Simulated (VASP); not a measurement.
# Electron bands of ZnSe by LDA, PBE and r²SCAN

Stilleite (ZnSe) (space group F4̄3m, No. 216), a = 5.668 Å. The same cell and path were run with LDA, PBE and r²SCAN in VASP. Each set has its zero at its own valence-band top.

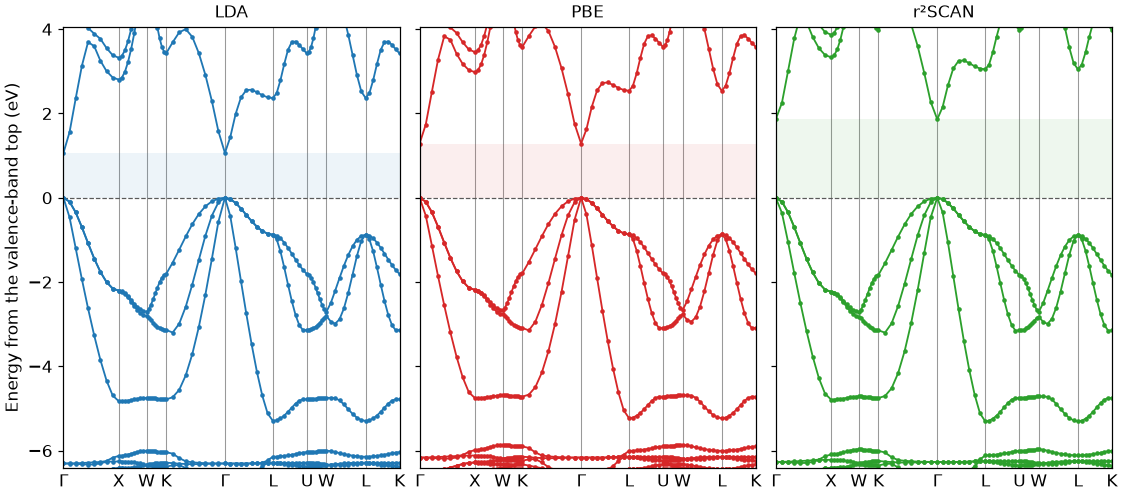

```
functional  gap on the path (eV)  smallest vertical gap (eV)  valence top  conduction bottom
       LDA                  1.06                        1.06            Γ                  Γ
       PBE                  1.29                        1.29            Γ                  Γ
    r²SCAN                  1.86                        1.86            Γ                  Γ
```

r²SCAN gives the widest gap on this path, 1.86 eV, and LDA the narrowest, 1.06 eV: 0.80 eV apart. Both band edges stay at the same points. Spin–orbit coupling isn't included.

Unless a measurement is named, the values are calculated.

Wall times of the underlying runs (VASP, SCF and bands, ZnSe, 2 atoms, k-mesh 6×6×6, cutoff 350 eV), all on 4 MPI ranks of Intel Xeon 6975P-C (Granite Rapids), shared host:

| level | wall time |
| --- | --- |
| LDA | 3.2 s |
| PBE | 3.8 s |
| r2SCAN | 10 s |
